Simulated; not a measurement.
**PHS+ (doublet): one geometry, many settings**

What do other methods and options give for PHS+ (doublet) at this geometry, and how long do they take?

Program: an electronic-structure code, Gaussian basis. Level of theory: the settings change from run to run. These are calculated values, not measurements.

12 further runs of the same task are left out: 1 for a mislabelled method, 5 that didn't finish, 6 set aside as unsound or not needed.

**1. What is computed**

The geometry is a PBE0/def2-TZVP stationary point (not a proven minimum) of the parent state, kept for this charge and spin.

3 atoms, charge 1, spin multiplicity 2.

Atoms are counted from 1 here; the program's logs count them from 0.

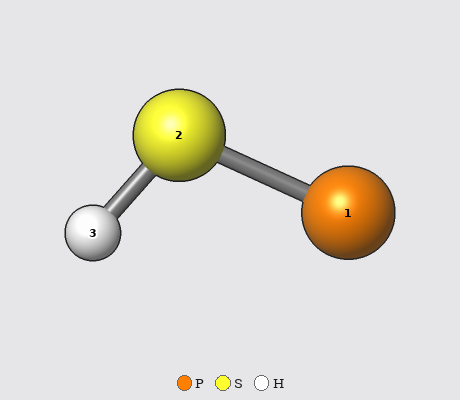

The geometry (phosphorus orange, sulfur yellow, hydrogen white); atoms are numbered from 1 in the order of the file.

Geometry (Å):

```
P     0.00000    0.03762    1.01712
S     0.00000   -0.07449   -0.93813
H     0.00000    1.21360   -1.41179
```

**2. BCCD/cc-pVDZ**

in.yaml

```yaml
crystal:
  periodic: [false, false, false]
  atoms:
    - {symbol: P, position_ang: [0.000000, 0.037619, 1.017124]}
    - {symbol: S, position_ang: [0.000000, -0.074487, -0.938131]}
    - {symbol: H, position_ang: [0.000000, 1.213601, -1.411786]}
basis:
  gaussian: {orbitals: cc-pVDZ, point_charges: [{charge: 0.50, position_ang: [2.686, -0.225, -0.417]}]}
total_charge: 1
magnetization: {spin_polarized: false, initial_magnetization: 1}
hamiltonian: {xc: {name: r2SCAN}}
correlation: {method: bccd, electrons: outside_noble_gas}
scf: {omitted_lower_state_checks: [cluster_reference]}
```

Started as:

```console
$ dft run in.yaml --threads 1 --pin off --events-out ev --progress --plain --max-ram 2393MiB
```

Standard output:

```text
Functional definition: r2SCAN
  name "r2SCAN"
  cite "Furness, Kaplan, Ning, Perdew & Sun, J. Phys. Chem. Lett. 11, 8208 (2020) doi:10.1021/acs.jpclett.0c02405"
  cite "Furness, Kaplan, Ning, Perdew & Sun, J. Phys. Chem. Lett. 11, 9248 (2020) doi:10.1021/acs.jpclett.0c03077"
  parent r2scan
  parameter k0 = 0.174
  parameter k1 = 0.065
  parameter a1 = 4.9479
  exchange = r2scan_x(k0 = k0, k1 = k1, a1 = a1)
  correlation = r2scan_c
these checks for a lower state are left out or cut short: cluster_reference
430 factors; integrals over basis functions are off by at most 1.2e-3 eV
mean field evaluation 1: about -20124.0105 eV, gradient 3.0e1 eV
mean field evaluation 2: about -20124.0077 eV, gradient 3.0e1 eV
mean field evaluation 4: about -20125.9318 eV, gradient 1.6e1 eV
mean field evaluation 8: about -20126.9808 eV, gradient 1.9e-1 eV
mean field evaluation 16: about -20126.9809 eV, gradient 7.7e-5 eV
mean field evaluation 32: about -20121.7063 eV, gradient 1.6e1 eV
mean field -20126.98091771 eV, -739.6529061683 hartree, gradient 6.4e-6 eV, S^2 0.750000; 3 other end points of the search recorded, 0 dependent functions left out
10 core orbitals not correlated: weight in the atoms' cores, before any rotation towards them, 1.000 or more for the frozen orbitals, at most 0.000 for the correlated occupied ones
reference -20093.80489770 eV, -738.4337099205 hartree; 6, 5 occupied and 25, 26 virtual orbitals, 430 factors
second order -6.34703108 eV of doubles, -0.31191484 eV of singles
cycle   1  -6.86178147 eV  change   -2.1e-1 eV  update   9.4e-2
cycle   2  -7.07066096 eV  change   -2.1e-1 eV  update   4.1e-2
cycle   3  -7.16649193 eV  change   -9.6e-2 eV  update   1.7e-2
cycle   4  -7.17741434 eV  change   -1.1e-2 eV  update   7.2e-3
cycle   5  -7.17822588 eV  change   -8.1e-4 eV  update   4.6e-3
cycle   6  -7.17730252 eV  change    9.2e-4 eV  update   2.2e-3
cycle   7  -7.17702834 eV  change    2.7e-4 eV  update   9.4e-4
cycle   8  -7.17714131 eV  change   -1.1e-4 eV  update   5.1e-4
cycle   9  -7.17706117 eV  change    8.0e-5 eV  update   2.6e-4
cycle  10  -7.17700992 eV  change    5.1e-5 eV  update   1.1e-4
cycle  11  -7.17702484 eV  change   -1.5e-5 eV  update   3.8e-5
cycle  12  -7.17700720 eV  change    1.8e-5 eV  update   1.8e-5
cycle  13  -7.17701200 eV  change   -4.8e-6 eV  update   9.2e-6
WARN: the results are in doubt because among natural orbitals full CI differs from the method by -0.081 eV
Total energy: -20100.98190970 eV, -738.6974602467 hartree
In doubt: among natural orbitals full CI differs from the method by -0.081 eV
Checks for a lower state left out: cluster_reference
```

Wall time 4.1 s (1 thread of Arm Neoverse V1, shared host).

From the report: correlation -7.1770 eV; largest double amplitude 0.08. Mind the lines of doubt at the end of the log.

**3. NEVPT2(11,8)/cc-pVDZ**

in.yaml

```yaml
crystal:
  periodic: [false, false, false]
  atoms:
    - {symbol: P, position_ang: [0.000000, 0.037619, 1.017124]}
    - {symbol: S, position_ang: [0.000000, -0.074487, -0.938131]}
    - {symbol: H, position_ang: [0.000000, 1.213601, -1.411786]}
basis:
  gaussian: {orbitals: cc-pVDZ, fitting: {mean_field: def2-universal-jkfit}}
total_charge: 1
magnetization: {spin_polarized: false, initial_magnetization: 1}
correlation: {method: sc_nevpt2, electrons: valence, active_space: {window: {electrons: 11, orbitals: 8}, states: [{multiplicity: 2, weights: [1, 0.5]}]}}
scf: {lower_state_search: off}
output: {forces: true}
```

Same command.

Standard output:

```text
Functional definition: HF
  name "HF"
  cite "Fock, Z. Phys. 61, 126 (1930) doi:10.1007/BF01340294"
  parent pbe
  exchange = exact_x
  correlation = 0
these checks for a lower state are left out or cut short: stability, starts, cluster_reference, orbital_swaps, neighbouring_geometries, increment
274 factors; integrals over basis functions are off by at most 3.6e-1 eV
mean field evaluation 1: about -20095.2392 eV, gradient 1.7e1 eV
mean field evaluation 2: about -20096.0272 eV, gradient 9.9e0 eV
mean field evaluation 4: about -20096.4489 eV, gradient 5.0e-1 eV
mean field evaluation 8: about -20096.4512 eV, gradient 2.0e-6 eV
mean field -20096.45122915 eV, -738.5309608073 hartree, gradient 2.0e-6 eV, S^2 0.750000; 0 other end points of the search recorded, 0 dependent functions left out
reference -20096.45122915 eV, -738.5309608073 hartree; 16, 15 occupied and 25, 26 virtual orbitals, 274 factors
state -20097.85569633 eV, -738.5825740243 hartree
state -20096.36356775 eV, -738.5277393104 hartree
state -20097.85569633 eV, -738.5825740243 hartree; corrected -20102.29360344 eV, -738.7456641024 hartree
state -20096.36356775 eV, -738.5277393104 hartree; corrected -20100.91462490 eV, -738.6949875757 hartree
the calculation of the forces begins
Total energy: -20101.83394392 eV, -738.7287719268 hartree
Atom 0 at     0.000000     0.037619     1.017124 Å, force    -0.000000     0.322500     1.548942 eV/Å
Atom 1 at     0.000000    -0.074487    -0.938131 Å, force     0.000000    -0.280762    -1.919020 eV/Å
Atom 2 at     0.000000     1.213601    -1.411786 Å, force    -0.000000    -0.041738     0.370078 eV/Å
Dipole moment:     0.000000     0.297902     0.050803 e Å
Checks for a lower state left out: stability, starts, cluster_reference, orbital_swaps, neighbouring_geometries, increment
```

It took 4.8 s on 1 thread of Arm Neoverse V1, shared host.

From the report: 776 determinants; active occupations (of the averaged states) 2.00, 1.99, 1.98, 1.96, 1.94, 0.69, 0.40, 0.03.

**4. CCSD/6-31G**

in.yaml

```yaml
crystal:
  periodic: [false, false, false]
  atoms:
    - {symbol: P, position_ang: [0.000000, 0.037619, 1.017124]}
    - {symbol: S, position_ang: [0.000000, -0.074487, -0.938131]}
    - {symbol: H, position_ang: [0.000000, 1.213601, -1.411786]}
basis:
  gaussian: {orbitals: 6-31G}
total_charge: 1
magnetization: {spin_polarized: true, initial_magnetization: 1}
hamiltonian: {xc: {name: B3LYP}}
correlation: {method: ccsd, electrons: outside_noble_gas}
scf: {lower_state_search: off}
```

Same command.

Standard output:

```text
Functional definition: B3LYP
  name "B3LYP"
  cite "Stephens, Devlin, Chabalowski & Frisch, J. Phys. Chem. 98, 11623 (1994) doi:10.1021/j100096a001"
  cite "Becke, Phys. Rev. A 38, 3098 (1988) doi:10.1103/PhysRevA.38.3098"
  cite "Lee, Yang & Parr, Phys. Rev. B 37, 785 (1988) doi:10.1103/PhysRevB.37.785"
  cite "Vosko, Wilk & Nusair, Can. J. Phys. 58, 1200 (1980) doi:10.1139/p80-159"
  parameter a0 = 0.2
  parameter ax = 0.72
  parameter ac = 0.81
  exchange = (1 - a0 - ax)*slater_x + ax*b88_x + a0*exact_x
  correlation = (1 - ac)*vwn_rpa_c + ac*lyp_c
these checks for a lower state are left out or cut short: stability, starts, cluster_reference, orbital_swaps, neighbouring_geometries, increment
315 factors; integrals over basis functions are off by at most 3.0e-4 eV
mean field evaluation 1: about -20126.1778 eV, gradient 1.8e1 eV
mean field evaluation 2: about -20126.2224 eV, gradient 1.8e1 eV
mean field evaluation 4: about -20128.4686 eV, gradient 4.5e0 eV
mean field evaluation 8: about -20128.6551 eV, gradient 8.0e-2 eV
mean field evaluation 16: about -20128.6557 eV, gradient 1.5e-4 eV
mean field -20128.65571984 eV, -739.7144540112 hartree, gradient 7.6e-6 eV, S^2 0.759746; 0 other end points of the search recorded, 0 dependent functions left out
10 core orbitals not correlated: weight in the atoms' cores, before any rotation towards them, 1.000 or more for the frozen orbitals, at most 0.000 for the correlated occupied ones
reference -20092.49710166 eV, -738.3856493023 hartree; 6, 5 occupied and 12, 13 virtual orbitals, 315 factors
second order -3.08722944 eV of doubles, -0.20615066 eV of singles
cycle   1  -3.24467980 eV  change    3.6e-2 eV  update   1.0e-1
cycle   2  -3.41850772 eV  change   -1.7e-1 eV  update   3.2e-2
cycle   3  -3.48392340 eV  change   -6.5e-2 eV  update   1.7e-2
cycle   4  -3.48943060 eV  change   -5.5e-3 eV  update   7.2e-3
cycle   5  -3.49043231 eV  change   -1.0e-3 eV  update   3.7e-3
cycle   6  -3.49083795 eV  change   -4.1e-4 eV  update   2.0e-3
cycle   7  -3.49184674 eV  change   -1.0e-3 eV  update   9.4e-4
cycle   8  -3.49214365 eV  change   -3.0e-4 eV  update   3.4e-4
cycle   9  -3.49221083 eV  change   -6.7e-5 eV  update   1.4e-4
cycle  10  -3.49222325 eV  change   -1.2e-5 eV  update   6.0e-5
cycle  11  -3.49220530 eV  change    1.8e-5 eV  update   3.0e-5
cycle  12  -3.49220331 eV  change    2.0e-6 eV  update   1.1e-5
Total energy: -20095.98930497 eV, -738.5139854068 hartree
Checks for a lower state left out: stability, starts, cluster_reference, orbital_swaps, neighbouring_geometries, increment
```

It took 0.9 s on 1 thread of Arm Neoverse V1, shared host.

From the report: ⟨S²⟩ of the determinant 0.760 (pure doublet: 0.75); correlation -3.4922 eV; T1 0.015; largest double amplitude 0.14. The orbitals are Kohn-Sham ones, so correlation energy and T1 don't compare with those on Hartree-Fock orbitals.

**5. NEVPT2(3,7)/def2-mTZVP**

in.yaml

```yaml
crystal:
  periodic: [false, false, false]
  atoms:
    - {symbol: P, position_ang: [0.000000, 0.037619, 1.017124]}
    - {symbol: S, position_ang: [0.000000, -0.074487, -0.938131]}
    - {symbol: H, position_ang: [0.000000, 1.213601, -1.411786]}
basis:
  gaussian: {orbitals: def2-mTZVP}
total_charge: 1
magnetization: {spin_polarized: false, initial_magnetization: 1}
hamiltonian: {pseudopotentials: {relativity: none}}
correlation: {method: sc_nevpt2, electrons: outside_noble_gas, active_space: {window: {electrons: 3, orbitals: 7}}}
```

Same command.

Standard output:

```text
Functional definition: HF
  name "HF"
  cite "Fock, Z. Phys. 61, 126 (1930) doi:10.1007/BF01340294"
  parent pbe
  exchange = exact_x
  correlation = 0
404 factors; integrals over basis functions are off by at most 9.2e-4 eV
mean field evaluation 1: about -20095.0864 eV, gradient 1.8e1 eV
mean field evaluation 2: about -20095.0931 eV, gradient 1.8e1 eV
mean field evaluation 4: about -20096.3442 eV, gradient 2.4e0 eV
mean field evaluation 8: about -20096.3816 eV, gradient 2.6e-4 eV
mean field evaluation 16: about -20096.2825 eV, gradient 1.4e0 eV
mean field -20096.38160563 eV, -738.5284021900 hartree, gradient 9.6e-7 eV, S^2 0.750000; 2 other end points of the search recorded, 0 dependent functions left out
reference -20096.38160563 eV, -738.5284021900 hartree; 16, 15 occupied and 31, 32 virtual orbitals, 404 factors
state -20097.56935911 eV, -738.5720513256 hartree
state -20097.56935911 eV, -738.5720513256 hartree; corrected -20102.05394787 eV, -738.7368569227 hartree
state -20097.15755956 eV, -738.5569179712 hartree
state -20097.15755956 eV, -738.5569179712 hartree; corrected -20102.33477672 eV, -738.7471771927 hartree
state -20097.15755956 eV, -738.5569179712 hartree; corrected -20102.33477672 eV, -738.7471771927 hartree
WARN: the results are in doubt because another end's mean lies 0.412 eV lower, and its corrected mean 0.281 eV higher
Total energy: -20102.33477672 eV, -738.7471771927 hartree
In doubt: another end's mean lies 0.412 eV lower, and its corrected mean 0.281 eV higher
```

It took 4.2 s on 1 thread of Arm Neoverse V1, shared host.

From the report: 75 determinants; active occupations 1.92, 1.00, 0.08, 0.01, 0.00, 0.00, 0.00. The program marks this result as in doubt; its last lines say why.

**6. MRCISD+Q(relaxed)(11,8)/STO-3G**

in.yaml

```yaml
crystal:
  periodic: [false, false, false]
  atoms:
    - {symbol: P, position_ang: [0.000000, 0.037619, 1.017124]}
    - {symbol: S, position_ang: [0.000000, -0.074487, -0.938131]}
    - {symbol: H, position_ang: [0.000000, 1.213601, -1.411786]}
basis:
  gaussian: {orbitals: STO-3G, point_charges: [{charge: -0.50, position_ang: [4.537, 0.606, 0.034]}]}
total_charge: 1
magnetization: {spin_polarized: false, initial_magnetization: 1}
hamiltonian: {pseudopotentials: {relativity: none}}
correlation: {method: fic_mrcisd_q_relaxed, electrons: valence, active_space: {window: {electrons: 11, orbitals: 8}, states: [{multiplicity: 2, weights: [1, 0.5]}]}}
```

The command is unchanged.

Standard output:

```text
Functional definition: HF
  name "HF"
  cite "Fock, Z. Phys. 61, 126 (1930) doi:10.1007/BF01340294"
  parent pbe
  exchange = exact_x
  correlation = 0
313 factors; integrals over basis functions are off by at most 3.0e-8 eV
mean field evaluation 1: about -19876.6593 eV, gradient 1.5e1 eV
mean field evaluation 2: about -19876.6743 eV, gradient 1.5e1 eV
mean field evaluation 4: about -19877.6927 eV, gradient 1.2e0 eV
mean field evaluation 8: about -19877.6997 eV, gradient 1.2e-6 eV
mean field -19877.69974834 eV, -730.4919921625 hartree, gradient 6.6e-6 eV, S^2 0.750000; 2 other end points of the search recorded, 0 dependent functions left out
reference -19877.69974834 eV, -730.4919921625 hartree; 16, 15 occupied and 3, 4 virtual orbitals, 313 factors
state -19879.67597432 eV, -730.5646171279 hartree
state -19878.12230356 eV, -730.5075207804 hartree
contracted CI cycle   1: correlation -0.00000000 eV, -0.0000000000 hartree, residual 4.97e0 eV
contracted CI cycle   2: correlation -0.65598469 eV, -0.0241069929 hartree, residual 1.31e0 eV
contracted CI cycle   3: correlation -0.70223797 eV, -0.0258067694 hartree, residual 3.99e-1 eV
contracted CI cycle   4: correlation -0.70564243 eV, -0.0259318809 hartree, residual 2.21e-1 eV
contracted CI cycle   5: correlation -0.70663104 eV, -0.0259682117 hartree, residual 9.78e-2 eV
contracted CI cycle   6: correlation -0.70684652 eV, -0.0259761305 hartree, residual 4.43e-2 eV
contracted CI cycle   7: correlation -0.70688598 eV, -0.0259775807 hartree, residual 2.31e-2 eV
contracted CI cycle   8: correlation -0.70689883 eV, -0.0259780528 hartree, residual 9.76e-3 eV
contracted CI cycle   9: correlation -0.70690097 eV, -0.0259781316 hartree, residual 3.47e-3 eV
contracted CI cycle  10: correlation -0.70690119 eV, -0.0259781397 hartree, residual 1.62e-3 eV
state -19879.67597432 eV, -730.5646171279 hartree; corrected -19880.39928207 eV, -730.5911981973 hartree
contracted CI cycle   1: correlation 0.00000000 eV, 0.0000000000 hartree, residual 4.86e0 eV
contracted CI cycle   2: correlation -0.60356023 eV, -0.0221804292 hartree, residual 1.28e0 eV
contracted CI cycle   3: correlation -0.64468481 eV, -0.0236917299 hartree, residual 3.75e-1 eV
contracted CI cycle   4: correlation -0.64832033 eV, -0.0238253326 hartree, residual 1.66e-1 eV
contracted CI cycle   5: correlation -0.64892262 eV, -0.0238474665 hartree, residual 7.57e-2 eV
contracted CI cycle   6: correlation -0.64904664 eV, -0.0238520242 hartree, residual 3.37e-2 eV
contracted CI cycle   7: correlation -0.64908142 eV, -0.0238533024 hartree, residual 1.65e-2 eV
contracted CI cycle   8: correlation -0.64908916 eV, -0.0238535867 hartree, residual 1.27e-2 eV
contracted CI cycle   9: correlation -0.64909334 eV, -0.0238537403 hartree, residual 8.44e-3 eV
contracted CI cycle  10: correlation -0.64911168 eV, -0.0238544144 hartree, residual 5.12e-2 eV
contracted CI cycle  11: correlation -0.64908918 eV, -0.0238535875 hartree, residual 8.69e-3 eV
contracted CI cycle  12: correlation -0.64909070 eV, -0.0238536433 hartree, residual 3.22e-3 eV
contracted CI cycle  13: correlation -0.64909099 eV, -0.0238536538 hartree, residual 1.55e-3 eV
state -19878.12230356 eV, -730.5075207804 hartree; corrected -19878.78380207 eV, -730.5318304024 hartree
Total energy: -19879.86078873 eV, -730.5714089324 hartree
```

Run time: 5.5 s. Hardware: 1 thread of Arm Neoverse V1, shared host; peak memory 0.25 GiB.

From the report: 1,568 determinants; active occupations (of the averaged states) 2.00, 1.99, 1.98, 1.95, 1.91, 0.70, 0.43, 0.05.

**7. All runs side by side**

 † marks a result that the program doubts.

```csv
level,correlated,functions,energy (eV),time
"BCCD/cc-pVDZ (beside a point charge, on r2SCAN orbitals) †",outside noble gas,41,-20100.9819,4.1 s
"NEVPT2(11,8)/cc-pVDZ (mean of several states)",valence,41,-20101.8339,4.8 s
CCSD/6-31G (on B3LYP orbitals),outside noble gas,28,-20095.9893,0.9 s
"NEVPT2(3,7)/def2-mTZVP †",outside noble gas,47,-20102.3348,4.2 s
"MRCISD+Q(relaxed)(11,8)/STO-3G (mean of several states, beside a point charge)",valence,19,-19879.8608,5.5 s
```

**8. Summary of results**

```
quantity                                                                                  value
    runs                                                                                      5
quickest                                                  CCSD/6-31G (on B3LYP orbitals), 0.9 s
 slowest  MRCISD+Q(relaxed)(11,8)/STO-3G (mean of several states, beside a point charge), 5.5 s
```

In words: Total energies in different bases, with other cores or another treatment of relativity can't be set against each other. MRCISD+Q(relaxed)(11,8)/STO-3G (mean of several states, beside a point charge) took 6 times as long as CCSD/6-31G (on B3LYP orbitals); the jobs differ in more than the method.
